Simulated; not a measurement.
# C: the γ surface of a lattice plane, part 2 of 4

A grid of calculations on C (Fmmm, No. 69; 8 atoms in the cell), to see where the energy is lowest and how it rises around there.

DFT LDA, scalar-relativistic, plane waves, PAW.

**4. Relaxing again on a mesh for the new cell**

File input.yaml:

```yaml
crystal:
  lattice:
    - [0.0, 2.116865865, 3.3694696156]
    - [1.2222951395, 0.0, 3.3694696156]
    - [1.2222951395, 2.116865865, 0.0]
  atoms:
    - { symbol: C, position: [0.1667355053, 0.8332644947, 0.1667355053] }
    - { symbol: C, position: [0.8332644947, 0.1667355053, 0.8332644947] }
basis:
  ecutwfc: 520.0
kpoints:
  mp_grid: { grid: [18, 18, 18] }
hamiltonian:
  xc: lda
  pseudopotentials: { kind: paw, paw: { folder: soft_1 } }
scf:
  occupations: { method: gaussian, width: 0.02 }
output:
  forces: true
  stress: true
  eigenvalues: true
  write_density: true
  write_potential: true
  elf: true
  volumetric_format: npy
relax:
  adjacent_minimum: "off"
  f_tol: 0.005
  max_steps: 80
  cell: { stress_tol: 0.05 }
```

Command:

```console
> dft run input.yaml --threads 4 --pin off --max-ram 8192MiB --backend cpu --events-out ev --progress --plain --runs-dir out
```

Standard output:

```text
Warning: <dir> the record states the generating functional pbe (its physics header spells it `PBE`), which answers neither for hamiltonian.xc's functional nor for the lda family's — results may be inconsistent (PPs are generated against a specific XC)
Warning: RAYON_NUM_THREADS=4 ignored (pool sized by the plan → 4); use --threads N
Engine: dft, aarch64-unknown-linux-gnu
Pseudopotentials: kind: paw
Pseudopotential: C, paw, valence charge 4, recommended cutoff 420 eV (normal), <dir>
Functional definition: SPW92
  exchange = slater_x
  correlation = pw_c
Crystal: 2 atoms, lattice volume = 17.437 Å³
Basis set: ecut = 520 eV, 487 PW (Γ)
Bands: 8, of which v1, the nominal top of the filled ones, is band 4 counted from 1 (3 counted from 0)
Symmetry: 8 space group operations
Space group: Fmmm (ITA 69), of the structure as read, at distance tolerance 2.6e-5 Å
k-points: 865 of 5832
Non-local potential: C, projectors of the file, l = 0: 2, l = 1: 2, l = 2: 1
PAW form: soft (Blöchl's): semilocal exchange-correlation on the pseudo side does not see the compensation charge
PAW frozen core: C, regenerated for the run's functional, and the local potential with it (the file was generated under x = pbe(κ = 0.804, μ = 0.2195149727645171), c = pbe(β = 0.06672455060314922))
PAW one-centre angular grid: C, 110 points (default); XC on 64 Gauss nodes
Initial density: superposition of atomic densities (chi_scale 0.1, normalization cell)
Initial wavefunctions: pseudopotential atomic-orbital guess
Functional: x = slater, c = lda
SCF iter   1: F=—  HF=-487.241972 eV  |F-HF|=—  |Δ(HF+E_count)|=         —  Δρ=1.35e-1  dr2=2.73e0  ethr=3.10e-3  ⟨swp⟩=4.8  Hψ=47115  notcnv=0
preconditioner: auto → none  [insulator: Δε(μ)=0.058 eV  Ē_g=19.338 eV  σ=0.020 eV  W_gap=0.96  n_scr=2 (ndim 8)  ℏωp=25.2 eV  f_vac=0.000  D(μ)=0.01/eV (n_scr^D=0)  ε∞_Penn≈2.7]
SCF iter   2: F=—  HF=-486.158808 eV  |F-HF|=—  |Δ(HF+E_count)|=    1.08e0  Δρ=5.47e-2  dr2=4.23e-1  ethr=3.10e-3  ⟨swp⟩=2.3  Hψ=20390  notcnv=0
SCF iter   3: F=—  HF=-485.975971 eV  |F-HF|=—  |Δ(HF+E_count)|=   1.83e-1  Δρ=4.34e-3  dr2=1.14e-3  ethr=3.10e-3  ⟨swp⟩=2.6  Hψ=16988  notcnv=0
SCF iter   4: F=—  HF=-485.976163 eV  |F-HF|=—  |Δ(HF+E_count)|=   1.92e-4  Δρ=3.51e-4  dr2=3.29e-5  ethr=1.42e-5  ⟨swp⟩=2.5  Hψ=16884  notcnv=0
SCF iter   5: F=—  HF=-485.976152 eV  |F-HF|=—  |Δ(HF+E_count)|=   1.10e-5  Δρ=5.13e-5  dr2=3.14e-7  ethr=4.11e-7  ⟨swp⟩=2.7  Hψ=10375  notcnv=0
SCF iter   6: F=-485.976152 eV  HF=-485.976152 eV  |F-HF|=1.48e-10  |Δ(HF+E_count)|=   1.23e-8  Δρ=1.50e-6  dr2=4.16e-10  ethr=1.25e-9  ⟨swp⟩=9.3  Hψ=47336  notcnv=0
SCF 1 converged in 6 iterations: F = -485.976152 eV  dr2 = 4.16e-10
relax step   1: F+E_penalty+E_count = -485.97615211 eV  Δ(F+E_penalty+E_count) = +0.000e0 eV  max|allowed force component| = 2.422e-2 eV/Å  Δτ_max = 0.0000 Å  P = +0.031 GPa  Ω = 17.437 Å³  (6 SCF iters, dr2 threshold 1.00e-7 eV, accepted)
Crystal: 2 atoms, lattice volume = 17.422 Å³
Initial density: handed on by an earlier stage of this run
Initial wavefunctions: those handed on with the density
iter 1 solved again at ethr=5.54e-8 eV; its pass at ethr=3.10e-3 eV (dr2=4.43e-6 eV) is discarded
SCF iter   1: F=—  HF=-485.976167 eV  |F-HF|=—  |Δ(HF+E_count)|=         —  Δρ=1.48e-4  dr2=3.79e-6  ethr=5.54e-8  ⟨swp⟩=2.1  Hψ=62854  notcnv=0
preconditioner: auto → none  [insulator: Δε(μ)=0.078 eV  Ē_g=18.394 eV  σ=0.020 eV  W_gap=0.99  n_scr=2 (ndim 8)  ℏωp=25.2 eV  f_vac=0.000  D(μ)=0.00/eV (n_scr^D=0)  ε∞_Penn≈2.9]
SCF iter   2: F=—  HF=-485.976166 eV  |F-HF|=—  |Δ(HF+E_count)|=   1.34e-6  Δρ=6.09e-5  dr2=6.08e-7  ethr=4.74e-8  ⟨swp⟩=2.0  Hψ=9741  notcnv=0
iter 3 did not close the SCF: its close was put off for the readings that it lacked (scf_convergence_deferred on its scf_iter line)
SCF iter   3: F=-485.976166 eV  HF=-485.976166 eV  |F-HF|=1.51e-10  |Δ(HF+E_count)|=   2.05e-7  Δρ=7.22e-6  dr2=4.11e-9  ethr=7.61e-9  ⟨swp⟩=2.6  Hψ=10258  notcnv=0
iter 4 did not close the SCF: its close was put off for the readings that it lacked (scf_convergence_deferred on its scf_iter line)
SCF iter   4: F=-485.976166 eV  HF=-485.976166 eV  |F-HF|=1.14e-12  |Δ(HF+E_count)|=  1.45e-10  Δρ=3.47e-7  dr2=1.25e-11  ethr=5.14e-11  ⟨swp⟩=1.7  Hψ=7880  notcnv=0
iter 5 did not close the SCF: its close was put off for the readings that it lacked (scf_convergence_deferred on its scf_iter line)
SCF iter   5: F=-485.976166 eV  HF=-485.976166 eV  |F-HF|=5.68e-14  |Δ(HF+E_count)|=  1.19e-12  Δρ=6.06e-8  dr2=1.97e-13  ethr=1.00e-12  ⟨swp⟩=1.7  Hψ=7910  notcnv=0
SCF iter   6: F=-485.976166 eV  HF=-485.976166 eV  |F-HF|=1.14e-13  |Δ(HF+E_count)|=  5.68e-14  Δρ=7.24e-9  dr2=6.75e-15  ethr=1.00e-12  ⟨swp⟩=3.9  Hψ=26046  notcnv=0
SCF 2 converged in 6 iterations: F = -485.976166 eV  dr2 = 6.75e-15
relax step   2: F+E_penalty+E_count = -485.97616575 eV  Δ(F+E_penalty+E_count) = -1.364e-5 eV  max|allowed force component| = 1.413e-2 eV/Å  Δτ_max = 0.0000 Å  P = +0.004 GPa  Ω = 17.422 Å³  energy of the carried Pulay correction = +5.348e-7 eV  (6 SCF iters, dr2 threshold 2.00e-7 eV, accepted)
Crystal: 2 atoms, lattice volume = 17.404 Å³
iter 1 solved again at ethr=7.14e-8 eV; its pass at ethr=3.10e-3 eV (dr2=5.71e-6 eV) is discarded
SCF iter   1: F=—  HF=-485.976172 eV  |F-HF|=—  |Δ(HF+E_count)|=         —  Δρ=1.54e-4  dr2=4.79e-6  ethr=7.14e-8  ⟨swp⟩=2.1  Hψ=62897  notcnv=0
preconditioner: auto → none  [insulator: Δε(μ)=0.079 eV  Ē_g=18.397 eV  σ=0.020 eV  W_gap=0.99  n_scr=2 (ndim 8)  ℏωp=25.2 eV  f_vac=0.000  D(μ)=0.00/eV (n_scr^D=0)  ε∞_Penn≈2.9]
SCF iter   2: F=—  HF=-485.976171 eV  |F-HF|=—  |Δ(HF+E_count)|=   1.71e-6  Δρ=6.38e-5  dr2=7.85e-7  ethr=5.98e-8  ⟨swp⟩=2.0  Hψ=9672  notcnv=0
iter 3 did not close the SCF: its close was put off for the readings that it lacked (scf_convergence_deferred on its scf_iter line)
SCF iter   3: F=-485.976170 eV  HF=-485.976170 eV  |F-HF|=2.13e-10  |Δ(HF+E_count)|=   2.80e-7  Δρ=7.41e-6  dr2=4.33e-9  ethr=9.81e-9  ⟨swp⟩=2.7  Hψ=10308  notcnv=0
iter 4 did not close the SCF: its close was put off for the readings that it lacked (scf_convergence_deferred on its scf_iter line)
SCF iter   4: F=-485.976170 eV  HF=-485.976170 eV  |F-HF|=1.25e-12  |Δ(HF+E_count)|=  1.15e-10  Δρ=3.53e-7  dr2=1.47e-11  ethr=5.41e-11  ⟨swp⟩=1.8  Hψ=7952  notcnv=0
iter 5 did not close the SCF: its close was put off for the readings that it lacked (scf_convergence_deferred on its scf_iter line)
SCF iter   5: F=-485.976170 eV  HF=-485.976170 eV  |F-HF|=5.12e-13  |Δ(HF+E_count)|=  3.24e-12  Δρ=7.02e-8  dr2=2.64e-13  ethr=1.00e-12  ⟨swp⟩=1.8  Hψ=8150  notcnv=0
SCF iter   6: F=-485.976170 eV  HF=-485.976170 eV  |F-HF|=1.14e-13  |Δ(HF+E_count)|=  4.55e-13  Δρ=8.95e-9  dr2=9.50e-15  ethr=1.00e-12  ⟨swp⟩=4.0  Hψ=26235  notcnv=0
SCF 3 converged in 6 iterations: F = -485.976170 eV  dr2 = 9.50e-15
relax step   3: F+E_penalty+E_count = -485.97617031 eV  Δ(F+E_penalty+E_count) = -4.561e-6 eV  max|allowed force component| = 1.456e-3 eV/Å  Δτ_max = 0.0001 Å  P = -0.000 GPa  Ω = 17.404 Å³  energy of the carried Pulay correction = +1.147e-6 eV  (6 SCF iters, accepted)
Initial wavefunctions: pseudopotential atomic-orbital guess (no wavefunctions were taken with the density)
iter 1 solved again at ethr=7.32e-8 eV; its pass at ethr=3.10e-3 eV (dr2=5.86e-6 eV) is discarded
SCF iter   1: F=—  HF=-485.976170 eV  |F-HF|=—  |Δ(HF+E_count)|=         —  Δρ=9.85e-7  dr2=4.30e-11  ethr=7.32e-8  ⟨swp⟩=3.2  Hψ=66501  notcnv=0
eigensolver tolerance schedule: the retry pair's looser diagonalisation over-reported the residual by 136217.25 of it (diagonalisation noise at an unbounded share of the residual, at the tolerance the schedule requests for it); recorded, not acted on — ethr = c·dr2/N_el stays at c = 1.0e-1
preconditioner: auto → none  [insulator: Δε(μ)=0.079 eV  Ē_g=18.396 eV  σ=0.020 eV  W_gap=0.99  n_scr=2 (ndim 8)  ℏωp=25.2 eV  f_vac=0.000  D(μ)=0.00/eV (n_scr^D=0)  ε∞_Penn≈2.9]
SCF iter   2: F=—  HF=-485.976169 eV  |F-HF|=—  |Δ(HF+E_count)|=   6.09e-7  Δρ=5.71e-7  dr2=1.76e-11  ethr=1.00e-12  ⟨swp⟩=3.5  Hψ=13731  notcnv=0
iter 3 did not close the SCF: its close was put off for the readings that it lacked (scf_convergence_deferred on its scf_iter line)
SCF iter   3: F=-485.976169 eV  HF=-485.976169 eV  |F-HF|=1.02e-12  |Δ(HF+E_count)|=  5.68e-14  Δρ=3.94e-7  dr2=6.69e-12  ethr=1.00e-12  ⟨swp⟩=1.0  Hψ=6920  notcnv=0
iter 4 did not close the SCF: its close was put off for the readings that it lacked (scf_convergence_deferred on its scf_iter line)
SCF iter   4: F=-485.976169 eV  HF=-485.976169 eV  |F-HF|=5.12e-13  |Δ(HF+E_count)|=  2.84e-12  Δρ=5.56e-8  dr2=5.81e-13  ethr=1.00e-12  ⟨swp⟩=1.0  Hψ=6920  notcnv=0
iter 5 did not close the SCF: its close was put off for the readings that it lacked (scf_convergence_deferred on its scf_iter line)
SCF iter   5: F=-485.976169 eV  HF=-485.976169 eV  |F-HF|=3.41e-13  |Δ(HF+E_count)|=  1.71e-13  Δρ=3.28e-8  dr2=1.94e-13  ethr=1.00e-12  ⟨swp⟩=1.0  Hψ=6920  notcnv=0
iter 6 did not close the SCF: its close was put off for the readings that it lacked (scf_convergence_deferred on its scf_iter line)
SCF iter   6: F=-485.976169 eV  HF=-485.976169 eV  |F-HF|=5.68e-14  |Δ(HF+E_count)|=  2.27e-13  Δρ=3.47e-9  dr2=1.15e-15  ethr=1.00e-12  ⟨swp⟩=1.0  Hψ=6920  notcnv=0
SCF iter   7: F=-485.976169 eV  HF=-485.976169 eV  |F-HF|=0.00e0  |Δ(HF+E_count)|=    0.00e0  Δρ=5.44e-9  dr2=6.00e-15  ethr=1.00e-12  ⟨swp⟩=2.6  Hψ=21259  notcnv=0
SCF 4 converged in 7 iterations: F = -485.976169 eV  dr2 = 6.00e-15
relax step   4: F+E_penalty+E_count = -485.97616936 eV  Δ(F+E_penalty+E_count) = +9.496e-7 eV  max|allowed force component| = 1.456e-3 eV/Å  Δτ_max = 0.0000 Å  P = -0.000 GPa  Ω = 17.404 Å³  stress off target by 1.06e-2 GPa  SCF on the basis re-selected at this cell (its energy is not comparable with the rows above)  (7 SCF iters)
basis re-selected at this cell: Δ(F+E_penalty+E_count) = +9.496e-7 eV, ΔP = +0.000 GPa vs the last step (what re-selecting the basis moved, of the pressure what is left beyond the Pulay correction that the steps carried, after the strain that the cell walked since its last selection, with what the two solves' SCF thresholds leave and, on support functions, any second-order correction that the steps lacked; it is no measure of the basis error at this ecutwfc). This SCF's stress stands 1.06e-2 GPa from its target on what of the cell is left free (relax.cell.stress_tol is 5.00e-2 GPa) and its largest allowed force component is 1.46e-3 eV/Å (relax.f_tol is 5.00e-3 eV/Å): within both
SCF converged after 7 iterations
Free energy (F): -485.976169 eV
Harris-Foulkes:  -485.976169 eV  (|F-HF|=0.00e0)
Internal energy: -485.976169 eV  (E = F + TS)
E sigma→0 (E₀):  -485.976169 eV
Entropy (-TS):   -0.000000 eV (-0.000 meV/atom)
Fermi energy:    6.870929 eV
--- Per-component energies (eV) ---
  E_band       = -18.061215
  E_kinetic    = 178.145204
  E_local      = -299.242567  (includes V_loc(G=0)·N_el)
  E_nonlocal   = 49.278434
  E_hartree    = 93.316853
  E_xc         = -93.249009
  E_vxc        = -115.324197  (∫ρ·V_xc dr)
  E_paw        = -185.436418  (= ΣΔE_a)
  E_vpaw       = -17.551792  (= ΣTr[D̂ρ^β])
  E_aug_tail   = -0.000002  (compensation charges beyond the density's cutoff)
  E_ewald      = -228.914329
  E_core_change = 0.125665  (= ΣΔE_core)
  E_smearing   = -0.000000  (= −TS)
  E_closure    = -0.000000  (closes the sum)
  Σ components = -485.976169   (vs F -485.976169, Δ=0.00e0)
--- Forces (eV/Å), atoms counted from 1 ---
  atom   1  C      0.00000000    -0.00145572     0.00000000
  atom   2  C      0.00000000     0.00145572    -0.00000000
  max |Σ_I F_I| component: 4.34e-19 eV/Å
--- Stress (GPa, compression-positive) ---
       -0.009139      -0.000000      -0.000000
       -0.000000       0.010627      -0.000000
       -0.000000      -0.000000      -0.002835
  P = ⅓ Tr σ = -0.0004 GPa (-0.004 kbar)
--- Band table (eV; the first three rows and the last of 865) ---
  k-point 0: bands = ["-12.7582", "0.1476", "3.8956", "3.9076", "10.6581", "15.3504", "15.4175", "18.4442"]
  k-point 1: bands = ["-12.6818", "0.2142", "3.6137", "3.7380", "10.7866", "15.4386", "15.6915", "18.1693"]
  k-point 2: bands = ["-12.4529", "0.4149", "2.8119", "3.3110", "11.1704", "15.5003", "16.5901", "17.3903"]
  k-point 864: bands = ["-12.4461", "-1.8685", "3.8730", "3.9070", "15.3153", "15.3835", "16.8567", "18.5822"]
--- Relaxed structure (3 steps of the walk, 3 accepted, 1 SCFs on fresh bases) ---
  F+E_penalty+E_count = -485.97616936 eV   max|allowed force component| = 1.456e-3 eV/Å   (the final SCF, on the basis selected at the relaxed cell)
  cell:  # Å, volume = 17.4044 Å³
    - [0.0, 2.1164534110084983, 3.362882292590732]
    - [1.2226660052899982, 0.0, 3.362882292590732]
    - [1.2226660052899982, 2.1164534110084983, 0.0]
  atoms:
    - { symbol: C, position: [0.16670356634503214, 0.8332964336549679, 0.16670356634503214] }
    - { symbol: C, position: [0.8332964336549677, 0.16670356634503225, 0.8332964336549677] }
```

Run time: 24 s. Hardware: 4 threads of Arm Neoverse N1, shared host; peak memory 0.49 GiB.

Step by step:

| step | E - E(step 1) (eV/cell) | largest force component (eV/Å) | pressure (GPa) | volume (Å³) |
| --- | --- | --- | --- | --- |
| 1 | 0.0000 | 0.0242 | 0.03 | 17.44 |
| 2 | 0.0000 | 0.0141 | 0.00 | 17.42 |
| 3 | 0.0000 | 0.0015 | 0.00 | 17.40 |
| 4 | 0.0000 | 0.0015 | 0.00 | 17.40 |

Step 1 is the start. Step 4 repeats the geometry before it on a plane-wave basis chosen anew for that cell, so its energy need not be comparable with the rows above.

Lengths and angles in the start's conventional setting:

|  | before | after | change |
| --- | --- | --- | --- |
| a (Å) | 2.445 | 2.445 | 0.0 % |
| b (Å) | 4.234 | 4.233 | 0.0 % |
| c (Å) | 6.739 | 6.726 | -0.2 % |
| volume (Å³/atom) | 8.72 | 8.70 | -0.2 % |
| shortest distance (Å) | 1.411 | 1.411 | 0.0 % |
| space group (0.01 Å) | Fmmm | Fmmm | same |

Forces and stress were held to the start's 8 operations: a distortion of lower symmetry was not tested.

Axes a, b and c in the maps are those of this run's conventional cell (a, b, c = 2.445, 4.233, 6.726 Å).

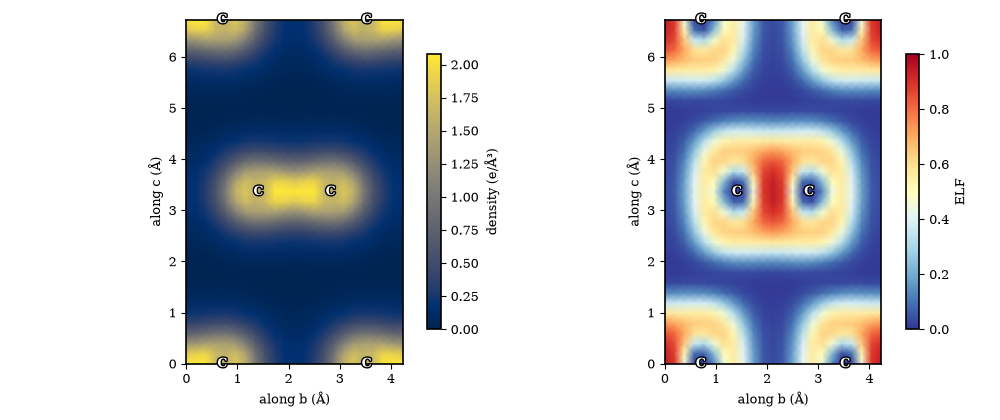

Density (left) and ELF (right) in a lattice plane of the grid's cell (edges 4.23 and 6.73 Å, at 0.000 of the third edge), which holds C. Only atoms in the plane are labelled. Both are smooth fields of the valence electrons: close to the nuclei they are not physical.

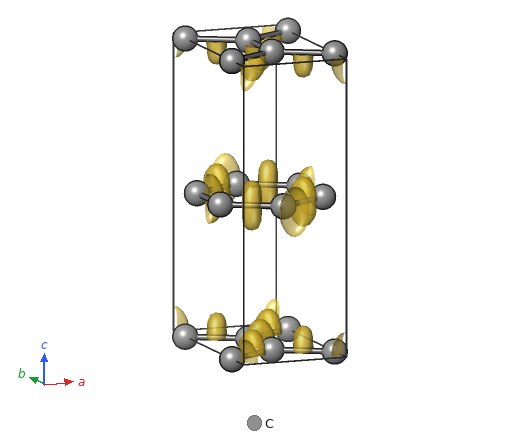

Surface of ELF = 0.85, drawn in one cell.

Maxima of ELF outside the ion cores: 0.94 on the C–C line, 0.7 Å from C.

**5. Reference run: the relaxed cell repeated 4 times**

File input.yaml:

```yaml
crystal:
  lattice:
    - [-1.2226660053, -2.116453411, 0.0]
    - [1.2226660053, -2.116453411, 0.0]
    - [0.0, 0.0, 13.4515291704]
  atoms:
    - { symbol: C, position: [0.3332964337, 0.3332964337, 0.25] }
    - { symbol: C, position: [0.8332964337, 0.8332964337, 0.5] }
    - { symbol: C, position: [0.3332964337, 0.3332964337, 0.75] }
    - { symbol: C, position: [0.8332964337, 0.8332964337, 0.0] }
    - { symbol: C, position: [0.6667035663, 0.6667035663, 0.25] }
    - { symbol: C, position: [0.1667035663, 0.1667035663, 0.5] }
    - { symbol: C, position: [0.6667035663, 0.6667035663, 0.75] }
    - { symbol: C, position: [0.1667035663, 0.1667035663, 0.0] }
basis:
  ecutwfc: 520.0
kpoints:
  mp_grid: { grid: [15, 15, 3] }
hamiltonian:
  xc: lda
  pseudopotentials: { kind: paw, paw: { folder: soft_1 } }
scf:
  occupations: { method: gaussian, width: 0.03 }
output:
  forces: true
  stress: true
  eigenvalues: true
```

Command:

```console
> dft run input.yaml --threads 4 --pin off --max-ram 8192MiB --backend cpu --events-out ev --progress --plain --runs-dir out
```

Standard output, shortened:

```text
Warning: <dir> the record states the generating functional pbe (its physics header spells it `PBE`), which answers neither for hamiltonian.xc's functional nor for the lda family's — results may be inconsistent (PPs are generated against a specific XC)
Warning: RAYON_NUM_THREADS=4 ignored (pool sized by the plan → 4); use --threads N
[...]
Pseudopotentials: kind: paw
Pseudopotential: C, paw, valence charge 4, recommended cutoff 420 eV (normal), <dir>
Functional definition: SPW92
[...]
Crystal: 8 atoms, lattice volume = 69.617 Å³
Basis set: ecut = 520 eV, 1905 PW (Γ)
[...]
  atom   3  C     -0.00000000    -0.00144646     0.00000000
  atom   4  C      0.00000000    -0.00144646     0.00000000
  atom   5  C     -0.00000000     0.00144646    -0.00000000
  atom   6  C      0.00000000     0.00144646    -0.00000000
  atom   7  C     -0.00000000     0.00144646     0.00000000
  atom   8  C     -0.00000000     0.00144646    -0.00000000
[...]
--- Stress (GPa, compression-positive) ---
        0.024357       0.000000       0.000000
        0.000000       0.015354       0.000000
       -0.000000       0.000000      -0.039918
  P = ⅓ Tr σ = -0.0001 GPa (-0.001 kbar)
--- Band table (eV; the first three rows and the last of 128) ---
[... band rows left out ...]
[...]
```

It took 9.8 s on 4 threads of Arm Neoverse N1, shared host; peak memory 0.49 GiB.

**6. The grid**

Gamma surface: rigid slide across a plane, one fault a cell; the plane is (0 0 1) of the conventional cell.

First coordinate, slide along a1: 9 values from 0.000 to 0.889, periodic. Second coordinate, slide along a2: 9 values from 0.000 to 0.889, periodic.

Nothing else is relaxed (rigid halves, spacing across the cut fixed). Energies count from the perfect crystal.

The two vectors of the plane (Å): (-1.223, -2.116, 0.000); (1.223, -2.116, 0.000).

Below, 8 of the grid's runs; all are launched alike.

**7. Grid point (0/9, 4/9) of the map's two axes**

File input.yaml:

```yaml
crystal:
  lattice:
    - [-1.2226660053, -2.116453411, 0.0]
    - [1.2226660053, -2.116453411, 0.0]
    - [0.5434071135, -0.9406459604, 13.4515291704]
  atoms:
    - { symbol: C, position: [0.3332964337, 0.2777408781, 0.125] }
    - { symbol: C, position: [0.8332964337, 0.666629767, 0.375] }
    - { symbol: C, position: [0.3332964337, 0.0555186559, 0.625] }
    - { symbol: C, position: [0.8332964337, 0.4444075448, 0.875] }
    - { symbol: C, position: [0.6667035663, 0.6111480107, 0.125] }
    - { symbol: C, position: [0.1667035663, 3.68996e-05, 0.375] }
    - { symbol: C, position: [0.6667035663, 0.3889257885, 0.625] }
    - { symbol: C, position: [0.1667035663, -0.2221853226, 0.875] }
basis:
  ecutwfc: 520.0
kpoints:
  mp_grid: { grid: [15, 15, 3] }
hamiltonian:
  xc: lda
  pseudopotentials: { kind: paw, paw: { folder: soft_1 } }
scf:
  occupations: { method: gaussian, width: 0.03 }
output:
  forces: true
  stress: true
  eigenvalues: true
```

Command:

```console
> dft run input.yaml --threads 4 --pin off --max-ram 8192MiB --backend cpu --events-out ev --progress --plain --runs-dir out
```

Standard output, shortened:

```text
Warning: <dir> the record states the generating functional pbe (its physics header spells it `PBE`), which answers neither for hamiltonian.xc's functional nor for the lda family's — results may be inconsistent (PPs are generated against a specific XC)
Warning: RAYON_NUM_THREADS=4 ignored (pool sized by the plan → 4); use --threads N
[...]
Pseudopotentials: kind: paw
Pseudopotential: C, paw, valence charge 4, recommended cutoff 420 eV (normal), <dir>
Functional definition: SPW92
[...]
Crystal: 8 atoms, lattice volume = 69.617 Å³
Basis set: ecut = 520 eV, 1889 PW (Γ)
[...]
  atom   3  C      0.00096093    -0.00366362     0.00170489
  atom   4  C      0.00380030    -0.00523481     0.00321292
  atom   5  C     -0.00380030     0.00523481    -0.00321292
  atom   6  C     -0.00096093     0.00366362    -0.00170489
  atom   7  C     -0.00083338     0.00366107     0.00041451
  atom   8  C      0.00031890     0.00788179    -0.00253324
[...]
--- Stress (GPa, compression-positive) ---
       -0.058374       0.048505      -0.044629
        0.048505       0.106128      -0.029579
       -0.044629      -0.029579      -0.072739
  P = ⅓ Tr σ = -0.0083 GPa (-0.083 kbar)
--- Band table (eV; the first three rows and the last of 338) ---
[... band rows left out ...]
[...]
```

It took 24 s on 4 threads of Arm Neoverse N1, shared host; peak memory 0.78 GiB.

That is −0.29 meV/Å² from the zero.

(Part 2 of 4 ends here.)
